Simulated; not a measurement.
# Density of states of ZrB₂

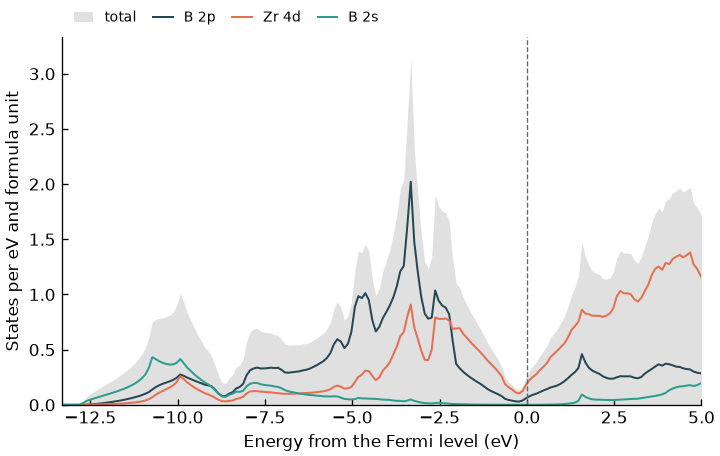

ZrB₂, hexagonal, space group P6/mmm (No. 191), with a = 3.170 Å and c = 3.533 Å. A PBE calculation by the program (a plane-wave cutoff of 420 eV and 18 × 18 × 12 k-points); the density of states was taken on 24 × 24 × 16 k-points. Zero is the Fermi level.

At the Fermi level lie 0.26 states per eV and formula unit, mostly Zr 4d (73 %) with B 2p (24 %). From the Fermi level filled states run without a break down to −12.7 eV; the lowest 1 eV of this range is a mix of B 2s (48 %) and Zr 5s (32 %). The tallest filled peak in the plot stands near −3.3 eV and is mostly B 2p (63 %) with Zr 4d (31 %).

The run (SCF, bands and DOS, PBE, ZrB2, 3 atoms, k-mesh 18×18×12, cutoff 420 eV, dense mesh 24×24×16) took 10 s on 2 threads of Arm Neoverse V1, shared host.
